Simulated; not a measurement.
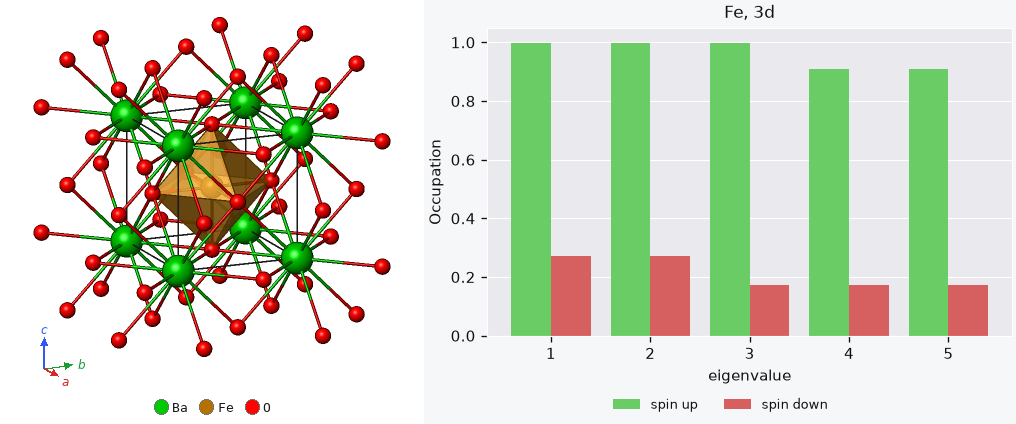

Eigenvalues of the local occupation matrix of the d shell (Löwdin-orthogonalised atomic projectors). The structure is drawn too.

The material is BaFeO$_{3}$, space group Pm-3m (No. 221), 5 atoms in the cell, BaFeO3 type; a = 4.00 Å, b = 4.00 Å, c = 4.00 Å, α = 90.00°, β = 90.00°, γ = 90.00°.

DFT PBE+U, scalar-relativistic, plane waves, PAW, Ueff = 4 eV on Fe d, spin-polarised, 4×4×4 k mesh, 420 eV cutoff, Gaussian smearing of 0.05 eV.

> How many states of the shell are filled, counting eigenvalues over 0.6?

Counting eigenvalues over 0.6 as filled, Fe has 5 filled d states (d⁵), 5 up and 0 down, high spin; the eigenvalues sum to 5.9. The small eigenvalues come from mixing with neighbours' orbitals.

The k mesh is coarse for this system. Open shells can settle in several states, and this one need not be the lowest.

Run time: the PBE+U single point behind this (5 atoms in its input) needed 1 s (wall time) on 4 threads of AMD EPYC 9R45 (Zen 5), with a peak memory of 0.46 GiB. The host was shared, and the program was a development build.
